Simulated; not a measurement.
# Run report: SiH$_{4}$O, single-point calculation

- system: SiH$_{4}$O
- method: RKS BLYP-D4/def2-TZVPPD

The geometry comes from this level: PBE0-D4/def2-TZVP.

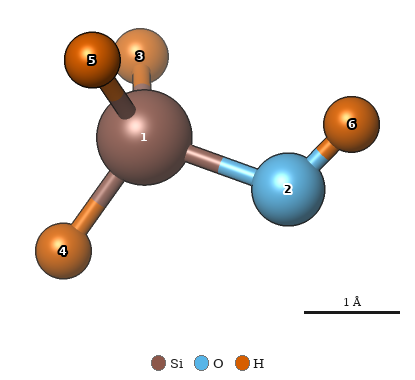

**Figure 1.** The input geometry (ball-and-stick view, seen at a tilt; atoms are numbered from 1 in the order of the input). Bond lengths as drawn: H–O 0.97 Å, H–Si 1.48 to 1.49 Å and O–Si 1.64 Å.

**Input file**
```yaml
crystal:
  periodic: [false, false, false]
  atoms:
    - {symbol: Si, position_ang: [0.447139, -0.192475, -1.406321]}
    - {symbol: O, position_ang: [0.109500, 1.293531, -0.795287]}
    - {symbol: H, position_ang: [-0.731928, -1.103728, -1.343681]}
    - {symbol: H, position_ang: [0.841794, 0.007081, -2.820219]}
    - {symbol: H, position_ang: [1.559081, -0.860656, -0.670395]}
    - {symbol: H, position_ang: [-0.170448, 1.307980, 0.129411]}
basis:
  gaussian: {orbitals: "def2-TZVPPD.json"}
hamiltonian: {xc: {name: BLYP}, dispersion: d4}
```

Machine: 4 threads of Intel Xeon, 31 GiB of memory available, shared host.

Command:
```bash
dft run in.yaml --threads 4 --pin off --events-out ev --progress --plain --max-ram 9574MiB
```

**What the program printed**
```
Functional definition: BLYP
  name "BLYP"
  cite "Becke, Phys. Rev. A 38, 3098 (1988) doi:10.1103/PhysRevA.38.3098"
  cite "Lee, Yang & Parr, Phys. Rev. B 37, 785 (1988) doi:10.1103/PhysRevB.37.785"
  parameter beta = 0.0042
  parameter a = 0.04918
  parameter b = 0.132
  parameter c = 0.2533
  parameter d = 0.349
  exchange = b88_x(beta = beta)
  correlation = lyp_c(a = a, b = b, c = c, d = d)
725 factors; their error is unknown
mean field evaluation 1: about -9984.6409 eV, gradient 6.4e1 eV
mean field evaluation 2: about -9945.1843 eV, gradient 1.5e2 eV
mean field evaluation 4: about -9991.3959 eV, gradient 3.7e0 eV
mean field evaluation 8: about -9991.4395 eV, gradient 3.6e-2 eV
mean field evaluation 16: about -9991.4230 eV, gradient 4.6e-5 eV
mean field -9991.42298832 eV, -367.1780223910 hartree, gradient 4.6e-5 eV, S^2 0.000000; 0 other end points of the search recorded, 0 dependent functions left out
reference -9991.42330927 eV, -367.1780341857 hartree; 13, 13 occupied and 143, 143 virtual orbitals, 725 factors
Total energy: -9991.57156744 eV, -367.1834825729 hartree
```

**Key numbers**

```tsv
quantity	value
outcome	converged
total energy	−9991.5716 eV
mean-field energy	−9991.4233 eV
dispersion energy	−0.1483 eV
SCF solution under orbital rotations	stable
peak memory	0.56 GiB
```

Cost: the BLYP-D4/def2-TZVPPD run behind this (6 atoms in its input) took 0.45 s (wall time) on 4 threads of Intel Xeon 6975P-C. The machine was shared, and the program was a development build.
